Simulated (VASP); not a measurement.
# BaTiO3: cell size against the level of theory, part 2 of 4

Which functional gives the lattice of BaTiO3 as experiment finds it, and is a dearer one worth its cost? The start is a cell from a database of measured crystal structures.

VASP 6.6.1, plane waves and PAW; the level of theory is named at each step.

Still holding for the runs below: This run has no spin polarisation, although Ti can carry a moment.

So far. Step 2 (Relaxation with LDA): It ends with a largest force of 0.007 eV/Å and a pressure of 0.04 GPa. The volume lies -3.4 % from that of the database's start, which holds the thermal and zero-point expansion of its experiment. LDA is known to overbind. The conventional cell has a = 3.943 and c = 3.992 Å.

The database entry behind the starting cell differs from later determinations by our own check (c/a about 0.6 % short), so it need not match the best structure at ambient conditions.

## (3) Relaxation with PBEsol

This step: PBEsol; plane waves and PAW (Ba_sv, Ti_sv, O) (VASP 6.6.1).

PBEsol restores the gradient expansion of exchange and is tuned for the cells of solids.

The input, INCAR:

```
SYSTEM = BaTiO3
PREC = Accurate
ENCUT = 560
EDIFF = 1E-06
NELM = 100
ISMEAR = -1
SIGMA = 0.05
LREAL = .FALSE.
ALGO = Normal
GGA = PS
NBANDS = 26
LASPH = .TRUE.
LORBIT = 11
LWAVE = .FALSE.
LCHARG = .FALSE.
KPAR = 4
IBRION = 2
NSW = 60
ISIF = 3
EDIFFG = -0.01
```

The input, POSCAR:

```
BaTiO3
1.0
    3.9998000000      0.0000000000      0.0000000000
    0.0000000000      3.9998000000      0.0000000000
    0.0000000000      0.0000000000      4.0180000000
Ba Ti O
1 1 3
Direct
    0.0000000000      0.0000000000      0.0000000000
    0.5000000000      0.5000000000      0.4900000000
    0.5000000000      0.5000000000      0.0190000000
    0.5000000000      0.0000000000      0.5170000000
    0.0000000000      0.5000000000      0.5170000000
```

The input, KPOINTS:

```
Automatic mesh
0
Gamma
6 6 6
0 0 0
```

The projector-augmented-wave data sets are Ba_sv, Ti_sv and O (PBE family, release 64).

On the command line:

```
> mpirun -np 4 vasp_std
```

Log:

```text
[banner, memory and clock lines left out]
running    4 mpi-ranks, on    1 nodes
 distrk:  each k-point on    1 cores,    4 groups
 distr:  one band on    1 cores,    1 groups

 POSCAR found type information on POSCAR BaTiO
 POSCAR found :  3 types and       5 ions
 [... a notice as in an earlier step ...]

 LDA part: xc-table for (Slater+PW92), standard interpolation
 POSCAR, INCAR and KPOINTS ok, starting setup
 FFT: planning ... GRIDC
 FFT: planning ... GRID_SOFT
 FFT: planning ... GRID
 WAVECAR not read
 entering main loop
       N       E                     dE             d eps       ncg     rms          rms(c)
DAV:   1     0.458353578625E+03    0.45835E+03   -0.21866E+04  2080   0.175E+03
DAV:   2    -0.565848036653E+01   -0.46401E+03   -0.44840E+03  2526   0.468E+02
DAV:   3    -0.500713614953E+02   -0.44413E+02   -0.44098E+02  2878   0.141E+02
DAV:   4    -0.521725214670E+02   -0.21012E+01   -0.20979E+01  3064   0.269E+01
DAV:   5    -0.522414755056E+02   -0.68954E-01   -0.68936E-01  2874   0.362E+00    0.227E+01
DAV:   6    -0.422288016620E+02    0.10013E+02   -0.60622E+01  3026   0.704E+01    0.988E+00
DAV:   7    -0.421604579015E+02    0.68344E-01   -0.10262E+01  2724   0.230E+01    0.658E+00
DAV:   8    -0.419833253238E+02    0.17713E+00   -0.10739E+00  2666   0.957E+00    0.261E+00
DAV:   9    -0.420037522730E+02   -0.20427E-01   -0.23164E-01  2762   0.307E+00    0.112E+00
DAV:  10    -0.419924677588E+02    0.11285E-01   -0.93375E-02  2704   0.270E+00    0.499E-01
DAV:  11    -0.419897258395E+02    0.27419E-02   -0.14760E-02  3112   0.964E-01    0.906E-02
DAV:  12    -0.419895968231E+02    0.12902E-03   -0.96163E-04  2366   0.302E-01    0.379E-02
DAV:  13    -0.419895973854E+02   -0.56232E-06   -0.32131E-04  2998   0.169E-01    0.401E-02
DAV:  14    -0.419895727879E+02    0.24597E-04   -0.95399E-05  2374   0.650E-02    0.114E-02
DAV:  15    -0.419895710942E+02    0.16938E-05   -0.16815E-05  2868   0.282E-02    0.317E-03
DAV:  16    -0.419895713047E+02   -0.21048E-06   -0.18530E-06  1656   0.139E-02
   1 F= -.41989571E+02 E0= -.41989571E+02  d E =-.419896E+02
 curvature:   0.00 expect dE= 0.000E+00 dE for cont linesearch  0.000E+00
 trial: gam= 0.00000 g(F)=  0.763E-02 g(S)=  0.202E-01 ort = 0.000E+00 (trialstep = 0.100E+01)
 search vector abs. value=  0.278E-01
 bond charge predicted
       N       E                     dE             d eps       ncg     rms          rms(c)
DAV:   1    -0.421277394054E+02   -0.13817E+00   -0.63689E+00  2398   0.245E+01    0.328E+00
DAV:   2    -0.420112781075E+02    0.11646E+00   -0.48657E-01  2540   0.596E+00    0.121E+00
DAV:   3    -0.419900762331E+02    0.21202E-01   -0.13454E-01  2406   0.231E+00    0.240E-01
DAV:   4    -0.419913261233E+02   -0.12499E-02   -0.24795E-02  2658   0.798E-01    0.249E-01
DAV:   5    -0.419916544641E+02   -0.32834E-03   -0.18425E-03  3050   0.355E-01    0.159E-01
DAV:   6    -0.419927487944E+02   -0.10943E-02   -0.19794E-03  2926   0.238E-01    0.903E-02
DAV:   7    -0.419930275189E+02   -0.27872E-03   -0.72208E-04  3086   0.162E-01    0.149E-02
DAV:   8    -0.419930349226E+02   -0.74037E-05   -0.45205E-05  2572   0.397E-02    0.103E-02
DAV:   9    -0.419930385193E+02   -0.35968E-05   -0.73162E-06  2872   0.174E-02    0.267E-03
DAV:  10    -0.419930386583E+02   -0.13899E-06   -0.11759E-06  1642   0.690E-03
   2 F= -.41993039E+02 E0= -.41993039E+02  d E =-.346735E-02
[... from here on, the cycles between the ionic steps are left out ...]
   3 F= -.41997723E+02 E0= -.41997723E+02  d E =-.815163E-02
   4 F= -.42000483E+02 E0= -.42000483E+02  d E =-.276050E-02
   5 F= -.42001893E+02 E0= -.42001893E+02  d E =-.416968E-02
   6 F= -.42002044E+02 E0= -.42002044E+02  d E =-.432112E-02
   7 F= -.42003025E+02 E0= -.42003025E+02  d E =-.980602E-03
   8 F= -.42003501E+02 E0= -.42003501E+02  d E =-.145736E-02
   9 F= -.42003922E+02 E0= -.42003922E+02  d E =-.420465E-03
  10 F= -.42003923E+02 E0= -.42003923E+02  d E =-.421557E-03
  11 F= -.42004156E+02 E0= -.42004156E+02  d E =-.233124E-03
  12 F= -.42004237E+02 E0= -.42004237E+02  d E =-.314216E-03
 curvature:  -1.42 expect dE=-0.119E-03 dE for cont linesearch -0.927E-07
 trial: gam= 0.26245 g(F)=  0.447E-04 g(S)=  0.396E-04 ort =-0.626E-05 (trialstep = 0.101E+01)
 search vector abs. value=  0.122E-03
 bond charge predicted
       N       E                     dE             d eps       ncg     rms          rms(c)
DAV:   1    -0.420043318257E+02   -0.94381E-04   -0.24052E-02  2080   0.121E+00    0.753E-02
DAV:   2    -0.420043093485E+02    0.22477E-04   -0.95241E-04  2554   0.253E-01    0.421E-02
DAV:   3    -0.420042902184E+02    0.19130E-04   -0.11416E-04  2724   0.738E-02    0.195E-02
DAV:   4    -0.420042842551E+02    0.59632E-05   -0.29515E-05  3170   0.496E-02    0.114E-02
DAV:   5    -0.420042838134E+02    0.44173E-06   -0.39399E-06  2462   0.167E-02
  13 F= -.42004284E+02 E0= -.42004284E+02  d E =-.466313E-04
 trial-energy change:   -0.000047  1 .order   -0.000050   -0.000084   -0.000016
 step:   1.2568(harm=  1.2568)  dis= 0.00210  next Energy=   -42.004289 (dE=-0.520E-04)
 reached required accuracy - stopping structural energy minimisation
```

Run time: 1.8 min. Hardware: 4 MPI ranks of Intel Xeon Platinum 8488C (Sapphire Rapids), shared host; peak memory 0.95 GiB.

Parts of OUTCAR (step 3):

```text
The static configuration has the point symmetry C_4v.

 Found     40 irreducible k-points:

   NELECT =      40.0000    total number of electrons

 E-fermi :   4.7023

 k-point     1 :       0.0000    0.0000    0.0000
  band No.  band energies     occupation
    ...
     16       2.3419      2.00000
     17       2.5468      2.00000
     18       3.2661      2.00000
     19       3.3824      2.00000
     20       3.3824      2.00000
     21       5.5777      0.00000
     22       5.9803      0.00000
     23       5.9803      0.00000
     24       7.9585      0.00000
     25       8.0685      0.00000
    ...

 k-point     2 :       0.1667    0.0000    0.0000
  band No.  band energies     occupation
    ...
     16       2.1198      2.00000
     17       2.3855      2.00000
     18       2.8287      2.00000
     19       3.1129      2.00000
     20       3.2429      2.00000
     21       5.9829      0.00000
     22       6.1423      0.00000
     23       6.2302      0.00000
     24       8.0397      0.00000
     25       8.6511      0.00000
    ...

  Total        0.0164079      0.0164079     -0.0054166      0.0000000      0.0000000      0.0000000
  in kB        0.4105206      0.4105206     -0.1355227      0.0000000      0.0000000      0.0000000
  external PRESSURE =       0.2285062 kB  Pullay stress =       0.0000000 kB

  energy-cutoff  :      560.00
  volume of cell :       64.04
      direct lattice vectors                 reciprocal lattice vectors
     3.967212687  0.000000000  0.000000000     0.252066143  0.000000000  0.000000000
     0.000000000  3.967212687  0.000000000     0.000000000  0.252066143 -0.000000000
     0.000000000  0.000000000  4.068706308     0.000000000 -0.000000000  0.245778369

 POSITION                                       TOTAL-FORCE (eV/Angst)
 -----------------------------------------------------------------------------------
      3.96721      0.00000      4.06189         0.000000      0.000000      0.000947
      1.98361      1.98361      1.96015        -0.000000     -0.000000     -0.005017
      1.98361      1.98361      0.11924         0.000000      0.000000      0.003483
      1.98361      0.00000      2.10272         0.000000      0.000000      0.000293
      3.96721      1.98361      2.10272         0.000000      0.000000      0.000293
 -----------------------------------------------------------------------------------
    total drift:                                0.000000     -0.000000      0.000185

  FREE ENERGIE OF THE ION-ELECTRON SYSTEM (eV)
  ---------------------------------------------------
  free  energy   TOTEN  =       -42.0042838134 eV

  energy  without entropy=      -42.0042838123  energy(sigma->0) =      -42.00428381

 total charge
# of ion       s       p       d       tot
------------------------------------------
    1        2.003   5.634   0.339   7.976
    2        2.223   6.283   1.772  10.278
    3        1.561   3.450   0.000   5.011
    4        1.556   3.453   0.000   5.010
    5        1.556   3.453   0.000   5.010
--------------------------------------------------
tot          8.900  22.274   2.111  33.285

[... 8 parts as in an earlier step ...]

[... 5 further parts left out ...]
```

CONTCAR:

```
BaTiO3
   1.00000000000000
     3.9672126868775539    0.0000000000000000    0.0000000000000000
     0.0000000000000000    3.9672126868775539    0.0000000000000000
     0.0000000000000000    0.0000000000000000    4.0687063080540655
  Ba              Ti              O
     1     1     3
Direct
     1.0000000000000000    0.0000000000000000    0.9983247299925149
     0.5000000000000000    0.5000000000000000    0.4817617393540236
     0.5000000000000000    0.5000000000000000    0.0293071959222133
     0.5000000000000000    0.0000000000000000    0.5168031673656274
     1.0000000000000000    0.5000000000000000    0.5168031673656274
```

The PAW data sets were made with PBE, which is usual practice but a small mismatch for other functionals.

The steps of the relaxation:

```
step  energy less that of the first step (eV)  largest force (eV/Å)  pressure (GPa)  volume (Å³)
   1                                   0.0000                0.3255           -2.03        64.28
   2                                  -0.0035                0.0376            2.50        62.78
   3                                  -0.0082                0.1429            0.49        63.41
   4                                  -0.0109                0.0834            0.33        63.55
   5                                  -0.0123                0.0954            0.10        63.82
   6                                  -0.0125                0.0937            0.12        63.76
   7                                  -0.0135                0.0561           -0.10        63.90
   8                                  -0.0139                0.0659           -0.38        64.09
   9                                  -0.0144                0.0569            0.13        63.95
  10                                  -0.0144                0.0575            0.11        63.95
  11                                  -0.0146                0.0337            0.07        63.98
  12                                  -0.0147                0.0265            0.03        64.00
  13                                  -0.0147                0.0050            0.02        64.04
```

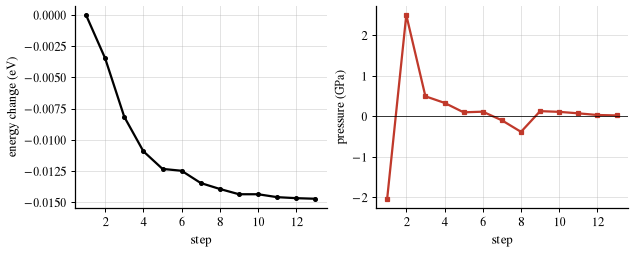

Energy and pressure along the relaxation.

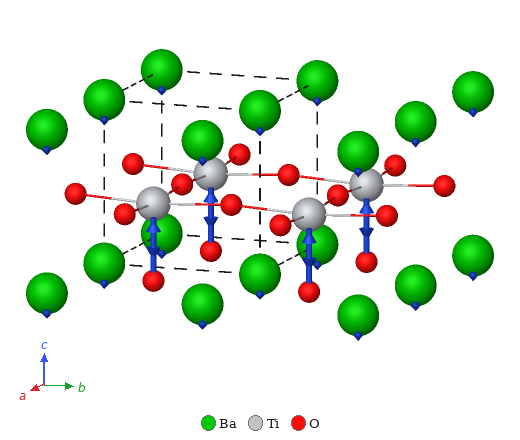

Displacements in the relaxation, exaggerated, measured against the changing cell; the longest in the cell stands for 0.04 Å. 2×2×1 cells are drawn. Some periodic images of atoms are drawn too.

```
conventional cell, symmetrised  before  after  change
                         a (Å)   4.000  3.967  -0.8 %
                         b (Å)   4.000  3.967  -0.8 %
                         c (Å)   4.018  4.069  +1.3 %
              volume (Å³/atom)   12.86  12.81  -0.4 %
```

The atoms that moved most (Å, as changes of fractional coordinates times the final cell):

```
atom     dx     dy      dz  length
  O3  0.000  0.000   0.042   0.042
 Ti2  0.000  0.000  -0.034   0.034
 Ba1  0.000  0.000  -0.007   0.007
```

Final coordinates:

```xyz
5
Lattice="3.9672 0.0000 0.0000 0.0000 3.9672 0.0000 0.0000 0.0000 4.0687" Properties=species:S:1:pos:R:3 pbc="T T T"
Ba    0.0000    0.0000   -0.0068
Ti    1.9836    1.9836    1.9601
O     1.9836    1.9836    0.1192
O     1.9836    0.0000    2.1027
O     0.0000    1.9836    2.1027
```

This step gave:

```yaml
free_energy_toten: -42.00 eV
fermi_energy: 4.702 eV
pressure: 0.02285 GPa
scf_cycles_over_all_ionic_steps: 98
gap_on_the_k_mesh: 1.764 eV
least_direct_gap_on_the_k_mesh: 2.195 eV
```

It ends at 12.81 Å³/atom, -0.4 % from the start, with 0.02 GPa left. The conventional cell has a = 3.967 and c = 4.069 Å.

## (4) Relaxation with PBE

This step: PBE; plane waves and PAW (Ba_sv, Ti_sv, O) (VASP 6.6.1).

PBE, the usual starting point, adds the gradient of the density.

Changes to INCAR since step 3:

```diff
@@ -9,3 +9,3 @@
 ALGO = Normal
-GGA = PS
+GGA = PE
 NBANDS = 26
```

POSCAR is that of step 3.

KPOINTS is that of step 3.

On the command line:

```
> mpirun -np 4 vasp_std
```

Log:

```text
[banner, memory and clock lines left out]
running    4 mpi-ranks, on    1 nodes
[...]
LDA part: xc-table for (Slater+PW92), standard interpolation
 POSCAR, INCAR and KPOINTS ok, starting setup
[...]
entering main loop
       N       E                     dE             d eps       ncg     rms          rms(c)
DAV:   1     0.463002056720E+03    0.46300E+03   -0.21931E+04  2080   0.175E+03
DAV:   2    -0.460842314299E+01   -0.46761E+03   -0.45153E+03  2534   0.470E+02
DAV:   3    -0.487722444233E+02   -0.44164E+02   -0.43861E+02  2872   0.141E+02
DAV:   4    -0.508207006492E+02   -0.20485E+01   -0.20456E+01  3096   0.265E+01
[...]
DAV:  15    -0.399843238419E+02   -0.13301E-05   -0.16179E-05  2850   0.382E-02    0.124E-02
DAV:  16    -0.399843221864E+02    0.16555E-05   -0.78021E-06  2568   0.292E-02    0.317E-03
DAV:  17    -0.399843221487E+02    0.37685E-07   -0.92924E-07  1688   0.107E-02
   1 F= -.39984322E+02 E0= -.39984322E+02  d E =-.399843E+02
[... from here on, the cycles between the ionic steps are left out ...]
   2 F= -.39998026E+02 E0= -.39998026E+02  d E =-.137037E-01
   3 F= -.40009640E+02 E0= -.40009640E+02  d E =-.253176E-01
   4 F= -.40019441E+02 E0= -.40019441E+02  d E =-.980136E-02
   5 F= -.40025996E+02 E0= -.40025996E+02  d E =-.163559E-01
   6 F= -.40031781E+02 E0= -.40031781E+02  d E =-.578486E-02
   7 F= -.40035763E+02 E0= -.40035763E+02  d E =-.976729E-02
   8 F= -.40039554E+02 E0= -.40039554E+02  d E =-.379095E-02
   9 F= -.40039846E+02 E0= -.40039846E+02  d E =-.408337E-02
  10 F= -.40041963E+02 E0= -.40041963E+02  d E =-.211690E-02
  11 F= -.40042432E+02 E0= -.40042432E+02  d E =-.258580E-02
  12 F= -.40042611E+02 E0= -.40042611E+02  d E =-.178865E-03
  13 F= -.40042650E+02 E0= -.40042650E+02  d E =-.217721E-03
  14 F= -.40042800E+02 E0= -.40042800E+02  d E =-.150376E-03
  15 F= -.40042807E+02 E0= -.40042807E+02  d E =-.156889E-03
  16 F= -.40042806E+02 E0= -.40042806E+02  d E =-.156508E-03
  17 F= -.40042853E+02 E0= -.40042853E+02  d E =-.466481E-04
  18 F= -.40042925E+02 E0= -.40042925E+02  d E =-.119052E-03
[...]
reached required accuracy - stopping structural energy minimisation
```

Elapsed: 2.5 min, on 4 MPI ranks; peak memory 0.97 GiB; 10 min of CPU time.

Parts of OUTCAR (step 4):

```text
  Total       -0.0161299     -0.0161299      0.0091598      0.0000000      0.0000000      0.0000000
  in kB       -0.3829398     -0.3829398      0.2174626      0.0000000      0.0000000      0.0000000
  external PRESSURE =      -0.1828056 kB  Pullay stress =       0.0000000 kB

 POSITION                                       TOTAL-FORCE (eV/Angst)
 -----------------------------------------------------------------------------------
      0.00000     -0.00000      4.18409         0.000000      0.000000     -0.006240
      1.99878      1.99878      1.99226         0.000000      0.000000     -0.003459
      1.99878      1.99878      0.17642         0.000000      0.000000     -0.003004
      1.99878     -0.00000      2.19315         0.000000     -0.000000      0.006352
      0.00000      1.99878      2.19315         0.000000     -0.000000      0.006352
 -----------------------------------------------------------------------------------
    total drift:                                0.000000     -0.000000      0.000947

  FREE ENERGIE OF THE ION-ELECTRON SYSTEM (eV)
  ---------------------------------------------------
  free  energy   TOTEN  =       -40.0429254115 eV

  energy  without entropy=      -40.0429254103  energy(sigma->0) =      -40.04292541

[... 2 parts as in an earlier step ...]

[... 2 further parts left out ...]
[key lines of the parts left out:]
E-fermi :   4.5704
```

Step by step:

```
step  energy less that of the first step (eV)  largest force (eV/Å)  pressure (GPa)  volume (Å³)
   1                                   0.0000                0.2757            4.16        64.28
   2                                  -0.0137                0.4641           -3.25        67.44
   3                                  -0.0253                0.3804           -0.42        66.13
   4                                  -0.0351                0.2319           -0.16        66.25
   5                                  -0.0417                0.1365            0.46        66.43
   6                                  -0.0475                0.1271            0.11        66.80
   7                                  -0.0514                0.1807           -0.42        67.54
   8                                  -0.0552                0.1387            0.03        67.26
   9                                  -0.0555                0.1220            0.22        67.16
  10                                  -0.0576                0.0743            0.20        67.22
  11                                  -0.0581                0.0545            0.18        67.27
  12                                  -0.0583                0.0630           -0.27        67.47
  13                                  -0.0583                0.0531           -0.15        67.41
  14                                  -0.0585                0.0185            0.05        67.37
  15                                  -0.0585                0.0164            0.04        67.37
  16                                  -0.0585                0.0162            0.03        67.38
  17                                  -0.0585                0.0131            0.02        67.40
  18                                  -0.0586                0.0064           -0.02        67.49
```

```
conventional cell, symmetrised  before  after  change
                         a (Å)   4.000  3.998  -0.1 %
                         b (Å)   4.000  3.998  -0.1 %
                         c (Å)   4.018  4.223  +5.1 %
              volume (Å³/atom)   12.86  13.50  +5.0 %
```

The atoms that moved most (Å, as changes of fractional coordinates times the final cell):

```
atom     dx     dy      dz  length
  O3  0.000  0.000   0.096   0.096
 Ti2  0.000  0.000  -0.077   0.077
 Ba1  0.000  0.000  -0.039   0.039
  O4  0.000  0.000   0.010   0.010
  O5  0.000  0.000   0.010   0.010
```

Final coordinates:

```
Ba Ti O
1.0
     3.99756    0.00000    0.00000
     0.00000    3.99756    0.00000
     0.00000    0.00000    4.22299
Ba Ti O
1 1 3
Direct
  0.00000 0.00000 0.99079
  0.50000 0.50000 0.47177
  0.50000 0.50000 0.04178
  0.50000 0.00000 0.51934
  0.00000 0.50000 0.51934
```

It ends at 13.50 Å³/atom, +5.0 % from the start, with -0.02 GPa left. The conventional cell has a = 3.998 and c = 4.223 Å.

(Part 2 of 4 ends here.)

[Lines on the potential files, build, host, timing and source positions are cut from VASP's logs without a mark.]

[Logs are printed without paths, hosts, clocks, repeated set-up lines and the standing remarks that a program may print on its own settings, such as how far it seeks lower states.]

[Hosts, paths, dates, database ids (printed as entryN), source tags and the programs' standing remarks are cut or masked in the printed files.]

[A measured line is paired with the nearest computed mode of its activity, which favours agreement.]

[In band tables of VASP the shares of atoms and orbitals are scaled to a sum of 1 inside the atoms' spheres.]
